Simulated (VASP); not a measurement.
# A VASP study of Sb2Se3 (Antimonselite) (PBEsol + D3(BJ)): structure first, properties next, part 3 of 6

Aim: relax Sb2Se3 (Antimonselite) with PBEsol + D3(BJ), compute its properties on that cell and hold them against experiment. The start is a cell from a database of measured crystal structures.

VASP 6.6.1, plane waves and PAW; the level of theory is named at each step.

So far, gap on the k-mesh (eV): step 3 (relaxing cell and atoms (PBEsol + D3(BJ))) 0.798. The relaxed cell has a, b, c = 11.287, 3.935, 11.083 Å (conventional setting).

### 4. Second relaxation

Level of this step: PBEsol with D3(BJ); plane waves and PAW (Sb, Se) (VASP).

The basis stayed that of the start cell while the cell moved. A rerun from the cell reached resets it; the error of the finite cutoff stays.

Input file INCAR:

```
SYSTEM = Sb2Se3
PREC = Accurate
ENCUT = 400
EDIFF = 1E-06
NELM = 100
ISMEAR = 0
SIGMA = 0.05
LREAL = .FALSE.
ALGO = Normal
GGA = PS
IVDW = 12
NBANDS = 76
LORBIT = 11
LWAVE = .FALSE.
LCHARG = .FALSE.
KPAR = 2
NCORE = 4
IBRION = 2
NSW = 60
ISIF = 3
EDIFFG = -0.01
```

Input file POSCAR:

```
Sb2Se3
1.0
   11.2865728857      0.0000000000      0.0000000000
    0.0000000000      3.9345489666      0.0000000000
    0.0000000000      0.0000000000     11.0825945471
Sb Se
8 12
Direct
    0.0108381039      0.2500000000      0.3285587884
    0.9891618961      0.7500000000      0.6714412116
    0.4891618961      0.7500000000      0.8285587884
    0.5108381039      0.2500000000      0.1714412116
    0.1580206535      0.7500000000      0.0396812602
    0.8419793465      0.2500000000      0.9603187398
    0.3419793465      0.2500000000      0.5396812602
    0.6580206535      0.7500000000      0.4603187398
    0.0575669966      0.2500000000      0.8665282758
    0.9424330034      0.7500000000      0.1334717242
    0.4424330034      0.7500000000      0.3665282758
    0.5575669966      0.2500000000      0.6334717242
    0.1299950235      0.7500000000      0.4452353566
    0.8700049765      0.2500000000      0.5547646434
    0.3700049765      0.2500000000      0.9452353566
    0.6299950235      0.7500000000      0.0547646434
    0.2201244390      0.2500000000      0.2027321866
    0.7798755610      0.7500000000      0.7972678134
    0.2798755610      0.7500000000      0.7027321866
    0.7201244390      0.2500000000      0.2972678134
```

Input file KPOINTS:

```
Automatic mesh
0
Gamma
2 6 2
0 0 0
```

PAW data sets: Sb and Se (PBE family, release 64).

Run with:

```
mpirun -np 8 vasp_std
```

What it wrote:

```text
[... set-up lines as in an earlier step ...]
 entering main loop
       N       E                     dE             d eps       ncg     rms          rms(c)
DAV:   1     0.570402589457E+03    0.57040E+03   -0.36055E+04  2432   0.100E+03
DAV:   2    -0.264265660188E+02   -0.59683E+03   -0.56723E+03  2956   0.192E+02
DAV:   3    -0.880247761547E+02   -0.61598E+02   -0.59994E+02  2976   0.667E+01
DAV:   4    -0.895068000026E+02   -0.14820E+01   -0.14645E+01  2984   0.106E+01
DAV:   5    -0.895478953607E+02   -0.41095E-01   -0.41030E-01  3112   0.162E+00    0.126E+01
DAV:   6    -0.876248563703E+02    0.19230E+01   -0.32014E+00  2724   0.476E+00    0.827E+00
DAV:   7    -0.875830692975E+02    0.41787E-01   -0.11723E+00  2872   0.254E+00    0.238E+00
DAV:   8    -0.875625353912E+02    0.20534E-01   -0.76153E-02  2836   0.830E-01    0.102E+00
DAV:   9    -0.875621599421E+02    0.37545E-03   -0.12788E-02  2832   0.370E-01    0.191E-01
DAV:  10    -0.875622327855E+02   -0.72843E-04   -0.10575E-03  2964   0.105E-01    0.770E-02
DAV:  11    -0.875622913483E+02   -0.58563E-04   -0.14092E-04  3088   0.377E-02    0.352E-02
DAV:  12    -0.875623131870E+02   -0.21839E-04   -0.35659E-05  2724   0.188E-02    0.138E-02
DAV:  13    -0.875623202866E+02   -0.70997E-05   -0.91410E-06  2712   0.951E-03    0.795E-03
DAV:  14    -0.875623211030E+02   -0.81637E-06   -0.63975E-07  1776   0.257E-03
   1 F= -.95487681E+02 E0= -.95487681E+02  d E =-.954877E+02
 curvature:   0.00 expect dE= 0.000E+00 dE for cont linesearch  0.000E+00
 trial: gam= 0.00000 g(F)=  0.332E-04 g(S)=  0.255E-04 ort = 0.000E+00 (trialstep = 0.100E+01)
 search vector abs. value=  0.586E-04
 reached required accuracy - stopping structural energy minimisation
```

Run time: 59 s. Hardware: 8 MPI ranks of AMD EPYC 7R43, shared host; peak memory 1.9 GiB.

Parts of OUTCAR (step 4):

```text
  LATTYP: Found a simple orthorhombic cell.
 ALAT       =     3.9345489666
 B/A-ratio  =     2.8167382440
 C/A-ratio  =     2.8685811211

 Found     16 irreducible k-points:

   dimension x,y,z NGX =    80 NGY =   28 NGZ =   72
   dimension x,y,z NGXF=   160 NGYF=   56 NGZF=  144

   ENCUT  =  400.0 eV  29.40 Ry    5.42 a.u.  18.41  6.42 18.07*2*pi/ulx,y,z

   NELECT =     112.0000    total number of electrons

 E-fermi :   5.8951

 k-point     1 :       0.0000    0.0000    0.0000
  band No.  band energies     occupation
    ...
     52       5.0432      2.00000
     53       5.1220      2.00000
     54       5.4685      2.00000
     55       5.6201      2.00000
     56       5.6482      2.00000
     57       6.4464      0.00000
     58       6.8770      0.00000
     59       6.9772      0.00000
     60       7.2201      0.00000
     61       7.2947      0.00000
    ...

 k-point     2 :       0.5000    0.0000    0.0000
  band No.  band energies     occupation
    ...
     52       5.0146      2.00000
     53       5.4423      2.00000
     54       5.4423      2.00000
     55       5.6355      2.00000
     56       5.6355      2.00000
     57       6.7099      0.00000
     58       6.7099      0.00000
     59       6.8937      0.00000
     60       6.8937      0.00000
     61       7.4846      0.00000
    ...

 Edisp (eV)   -7.92536

  Total      -0.07386    -0.03499    -0.06234     0.00000     0.00000     0.00000
  in kB      -0.24045    -0.11391    -0.20294     0.00000     0.00000     0.00000
  external pressure =       -0.19 kB  Pullay stress =        0.00 kB

  energy-cutoff  :      400.00
  volume of cell :      492.15
      direct lattice vectors                 reciprocal lattice vectors
    11.286572886  0.000000000  0.000000000     0.088600854  0.000000000  0.000000000
     0.000000000  3.934548967  0.000000000     0.000000000  0.254158738  0.000000000
     0.000000000  0.000000000 11.082594547     0.000000000  0.000000000  0.090231579

 POSITION                                       TOTAL-FORCE (eV/Angst)
 -----------------------------------------------------------------------------------
      0.12233      0.98364      3.64128        -0.000418     -0.000000      0.006827
     11.16425      2.95091      7.44131         0.000418      0.000000     -0.006827
      5.52096      2.95091      9.18258         0.000418     -0.000000      0.006827
      5.76561      0.98364      1.90001        -0.000418      0.000000     -0.006827
      1.78351      2.95091      0.43977        -0.007446      0.000000      0.002347
      9.50306      0.98364     10.64282         0.007446     -0.000000     -0.002347
      3.85977      0.98364      5.98107         0.007446     -0.000000      0.002347
      7.42680      2.95091      5.10153        -0.007446     -0.000000     -0.002347
      0.64973      0.98364      9.60338        -0.005728     -0.000000      0.000513
     10.63684      2.95091      1.47921         0.005728     -0.000000     -0.000513
      4.99355      2.95091      4.06208         0.005728      0.000000      0.000513
      6.29302      0.98364      7.02051        -0.005728      0.000000     -0.000513
      1.46720      2.95091      4.93436         0.003909      0.000000     -0.002950
      9.81937      0.98364      6.14823        -0.003909      0.000000      0.002950
      4.17609      0.98364     10.47566        -0.003909     -0.000000     -0.002950
      7.11048      2.95091      0.60693         0.003909      0.000000      0.002950
      2.48445      0.98364      2.24680        -0.002645      0.000000     -0.000174
      8.80212      2.95091      8.83580         0.002645      0.000000      0.000174
      3.15884      2.95091      7.78810         0.002645      0.000000     -0.000174
      8.12774      0.98364      3.29450        -0.002645      0.000000      0.000174
 -----------------------------------------------------------------------------------
    total drift:                                0.000000     -0.000000      0.000000

  FREE ENERGIE OF THE ION-ELECTRON SYSTEM (eV)
  ---------------------------------------------------
  free  energy   TOTEN  =       -95.4876811392 eV

  energy  without entropy=      -95.4876811392  energy(sigma->0) =      -95.48768114

 total charge
# of ion       s       p       d       tot
------------------------------------------
    1        1.305   0.930   0.067   2.301
    2        1.305   0.930   0.067   2.301
    3        1.305   0.930   0.067   2.301
    4        1.305   0.930   0.067   2.301
    5        1.294   0.945   0.065   2.304
    6        1.294   0.945   0.065   2.304
    7        1.294   0.945   0.065   2.304
    8        1.294   0.945   0.065   2.304
    9        1.488   2.283   0.035   3.805
   10        1.488   2.283   0.035   3.805
   11        1.488   2.283   0.035   3.805
   12        1.488   2.283   0.035   3.805
   13        1.489   2.287   0.034   3.811
   14        1.489   2.287   0.034   3.811
   15        1.489   2.287   0.034   3.811
   16        1.489   2.287   0.034   3.811
   17        1.491   2.275   0.035   3.801
   18        1.491   2.275   0.035   3.801
   19        1.491   2.275   0.035   3.801
   20        1.491   2.275   0.035   3.801
--------------------------------------------------
tot         28.265  34.881   0.943  64.088

[... 5 parts as in an earlier step ...]

[... 6 further parts left out ...]
```

Little changed from the start: no atom moved by 0.005 Å and no cell edge by 0.1 %.

This step gave:

```yaml
free_energy_toten: -95.4877 eV
fermi_energy: 5.895 eV
pressure: -0.01858 GPa
scf_cycles_over_all_ionic_steps: 14
gap_on_the_k_mesh: 0.7982 eV
least_direct_gap_on_the_k_mesh: 0.7982 eV
```

It ends with a largest force of 0.008 eV/Å and a pressure of -0.02 GPa. The volume moved by under 0.01 %: the run met its threshold at the first step.

### 5. Density, ELF and potential (PBEsol + D3(BJ))

A single point on the relaxed cell gives a clean self-consistent state, with density, ELF and potential written out.

INCAR: that of step 4 with these lines changed.

```diff
@@ -14,8 +14,6 @@
 LWAVE = .FALSE.
-LCHARG = .FALSE.
-KPAR = 2
+LCHARG = .TRUE.
 NCORE = 4
-IBRION = 2
-NSW = 60
-ISIF = 3
-EDIFFG = -0.01
+ISIF = 2
+LELF = .TRUE.
+LVHAR = .TRUE.
```

POSCAR is that of step 4.

KPOINTS is that of step 4.

Run with:

```
mpirun -np 8 vasp_std
```

What it wrote:

```text
[banner, memory and clock lines left out]
running    8 mpi-ranks, on    1 nodes
 distrk:  each k-point on    8 cores,    1 groups
 distr:  one band on    4 cores,    2 groups

 POSCAR found type information on POSCAR SbSe
 POSCAR found :  2 types and      20 ions
 [... a notice as in an earlier step ...]

 [... a notice as in an earlier step ...]

 LDA part: xc-table for (Slater+PW92), standard interpolation
 POSCAR, INCAR and KPOINTS ok, starting setup
 FFT: planning ... GRIDC
 FFT: planning ... GRID_SOFT
 FFT: planning ... GRID
 WAVECAR not read
 entering main loop
       N       E                     dE             d eps       ncg     rms          rms(c)
DAV:   1     0.570402589459E+03    0.57040E+03   -0.36055E+04  2432   0.100E+03
DAV:   2    -0.264265660184E+02   -0.59683E+03   -0.56723E+03  2956   0.192E+02
DAV:   3    -0.880247761548E+02   -0.61598E+02   -0.59994E+02  2976   0.667E+01
[... 1 cycle as in an earlier step ...]
DAV:   5    -0.895478953609E+02   -0.41095E-01   -0.41030E-01  3112   0.162E+00    0.126E+01
[... 1 cycle as in an earlier step ...]
DAV:   7    -0.875830692974E+02    0.41787E-01   -0.11723E+00  2872   0.254E+00    0.238E+00
DAV:   8    -0.875625353914E+02    0.20534E-01   -0.76153E-02  2836   0.830E-01    0.102E+00
[... 1 cycle as in an earlier step ...]
DAV:  10    -0.875622327857E+02   -0.72844E-04   -0.10575E-03  2964   0.105E-01    0.770E-02
DAV:  11    -0.875622913484E+02   -0.58563E-04   -0.14092E-04  3088   0.377E-02    0.352E-02
DAV:  12    -0.875623131871E+02   -0.21839E-04   -0.35659E-05  2724   0.188E-02    0.138E-02
DAV:  13    -0.875623202865E+02   -0.70994E-05   -0.91410E-06  2712   0.951E-03    0.795E-03
DAV:  14    -0.875623211031E+02   -0.81660E-06   -0.63976E-07  1776   0.257E-03
   1 F= -.95487681E+02 E0= -.95487681E+02  d E =-.350667E-13
```

Elapsed: 64 s, on 8 MPI ranks; peak memory 1.3 GiB; 8.3 min of CPU time.

Parts of OUTCAR (step 5):

```text
 Found     16 irreducible k-points:

   NELECT =     112.0000    total number of electrons

 E-fermi :   5.8951

 Edisp (eV)   -7.92536

  Total      -0.07386    -0.03499    -0.06234     0.00000    -0.00000     0.00000
  in kB      -0.24045    -0.11391    -0.20294     0.00000    -0.00000     0.00000
  external pressure =       -0.19 kB  Pullay stress =        0.00 kB

 POSITION                                       TOTAL-FORCE (eV/Angst)
 -----------------------------------------------------------------------------------
      0.12233      0.98364      3.64128        -0.000418      0.000000      0.006827
     11.16425      2.95091      7.44131         0.000418      0.000000     -0.006827
      5.52096      2.95091      9.18258         0.000418     -0.000000      0.006827
      5.76561      0.98364      1.90001        -0.000418      0.000000     -0.006827
      1.78351      2.95091      0.43977        -0.007446      0.000000      0.002347
      9.50306      0.98364     10.64282         0.007446      0.000000     -0.002347
      3.85977      0.98364      5.98107         0.007446     -0.000000      0.002347
      7.42680      2.95091      5.10153        -0.007446     -0.000000     -0.002347
      0.64973      0.98364      9.60338        -0.005728      0.000000      0.000513
     10.63684      2.95091      1.47921         0.005728      0.000000     -0.000513
      4.99355      2.95091      4.06208         0.005728      0.000000      0.000513
      6.29302      0.98364      7.02051        -0.005728      0.000000     -0.000513
      1.46720      2.95091      4.93436         0.003909     -0.000000     -0.002950
      9.81937      0.98364      6.14823        -0.003909     -0.000000      0.002950
      4.17609      0.98364     10.47566        -0.003909      0.000000     -0.002950
      7.11048      2.95091      0.60693         0.003909     -0.000000      0.002950
      2.48445      0.98364      2.24680        -0.002645      0.000000     -0.000174
      8.80212      2.95091      8.83580         0.002645      0.000000      0.000174
      3.15884      2.95091      7.78810         0.002645     -0.000000     -0.000174
      8.12774      0.98364      3.29450        -0.002645      0.000000      0.000174
 -----------------------------------------------------------------------------------
    total drift:                                0.000000     -0.000000      0.000000

  FREE ENERGIE OF THE ION-ELECTRON SYSTEM (eV)
  ---------------------------------------------------
  free  energy   TOTEN  =       -95.4876811393 eV

  energy  without entropy=      -95.4876811393  energy(sigma->0) =      -95.48768114

[... 17 parts as in an earlier step ...]
```

This step gave:

```yaml
scf_cycles: 14
```

Valence electrons inside each PAW sphere by angular momentum. Sphere charges, by row:

| atom | s (e) | p (e) | d (e) | tot (e) |
| --- | --- | --- | --- | --- |
| Sb1 | 1.305 | 0.93 | 0.067 | 2.301 |
| Sb2 | 1.305 | 0.93 | 0.067 | 2.301 |
| Sb3 | 1.305 | 0.93 | 0.067 | 2.301 |
| Sb4 | 1.305 | 0.93 | 0.067 | 2.301 |
| Sb5 | 1.294 | 0.945 | 0.065 | 2.304 |
| Sb6 | 1.294 | 0.945 | 0.065 | 2.304 |
| Sb7 | 1.294 | 0.945 | 0.065 | 2.304 |
| Sb8 | 1.294 | 0.945 | 0.065 | 2.304 |
| Se9 | 1.488 | 2.283 | 0.035 | 3.805 |
| Se10 | 1.488 | 2.283 | 0.035 | 3.805 |
| Se11 | 1.488 | 2.283 | 0.035 | 3.805 |
| Se12 | 1.488 | 2.283 | 0.035 | 3.805 |
| Se13 | 1.489 | 2.287 | 0.034 | 3.811 |
| Se14 | 1.489 | 2.287 | 0.034 | 3.811 |
| Se15 | 1.489 | 2.287 | 0.034 | 3.811 |
| Se16 | 1.489 | 2.287 | 0.034 | 3.811 |
| Se17 | 1.491 | 2.275 | 0.035 | 3.801 |
| Se18 | 1.491 | 2.275 | 0.035 | 3.801 |
| Se19 | 1.491 | 2.275 | 0.035 | 3.801 |
| Se20 | 1.491 | 2.275 | 0.035 | 3.801 |

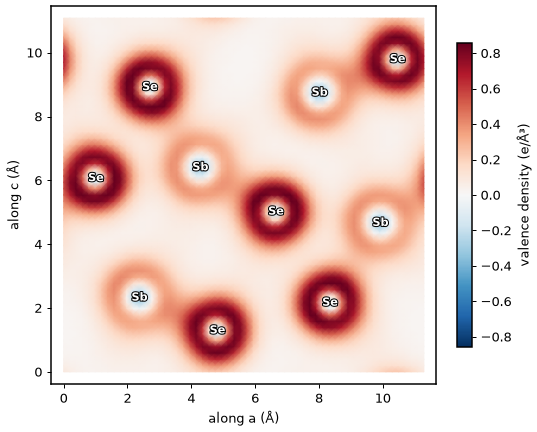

Valence density in the ac plane at fractional y = 0.250, with atoms of Sb and Se within 0.2 Å of it. It is the smooth field of the valence electrons, not physical close to the nuclei. The map starts off the cell's origin, so that atoms lie inside it.

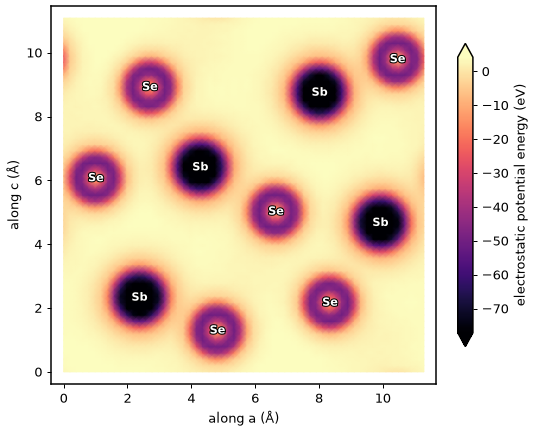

Electrostatic potential energy in the ac plane at fractional y = 0.250, with atoms of Sb and Se within 0.2 Å of it. With pseudopotentials it is smooth inside the atoms' cores, unlike the true potential. The map starts off the cell's origin, so that atoms lie inside it.

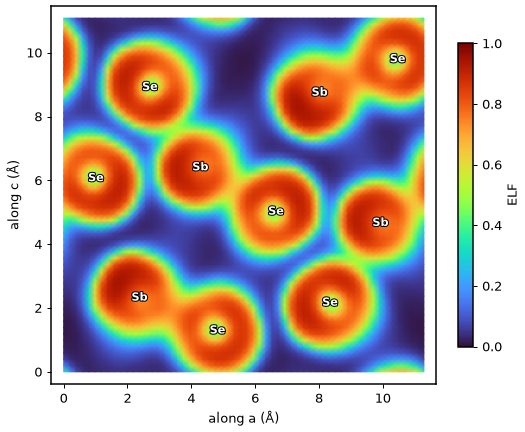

ELF in the ac plane at fractional y = 0.250, with atoms of Sb and Se within 0.2 Å of it. It is the smooth field of the valence electrons, not physical close to the nuclei. The map starts off the cell's origin, so that atoms lie inside it.

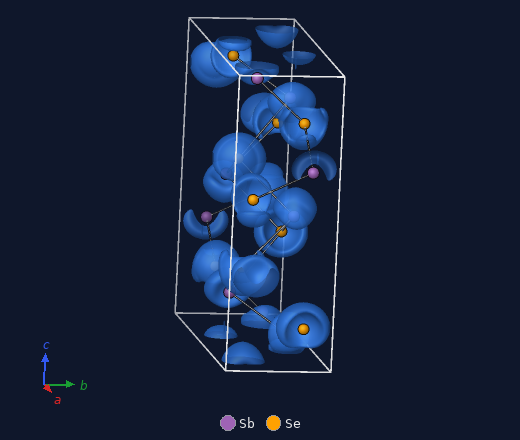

Surface of ELF = 0.85. Bonds to atoms that aren't drawn are left out.

In this run the pressure is -0.02 GPa, small enough to go on.

[end of part 3 of 6]

[Lines on the potential files, build, host, timing and source positions are cut from VASP's logs without a mark.]

[Logs are printed without paths, hosts, clocks, repeated set-up lines and the standing remarks that a program may print on its own settings, such as how far it seeks lower states.]

[Hosts, paths, dates, database ids (printed as entryN), source tags and the programs' standing remarks are cut or masked in the printed files.]

[A measured line is paired with the nearest computed mode of its activity, which favours agreement.]

[In band tables of VASP the shares of atoms and orbitals are scaled to a sum of 1 inside the atoms' spheres.]
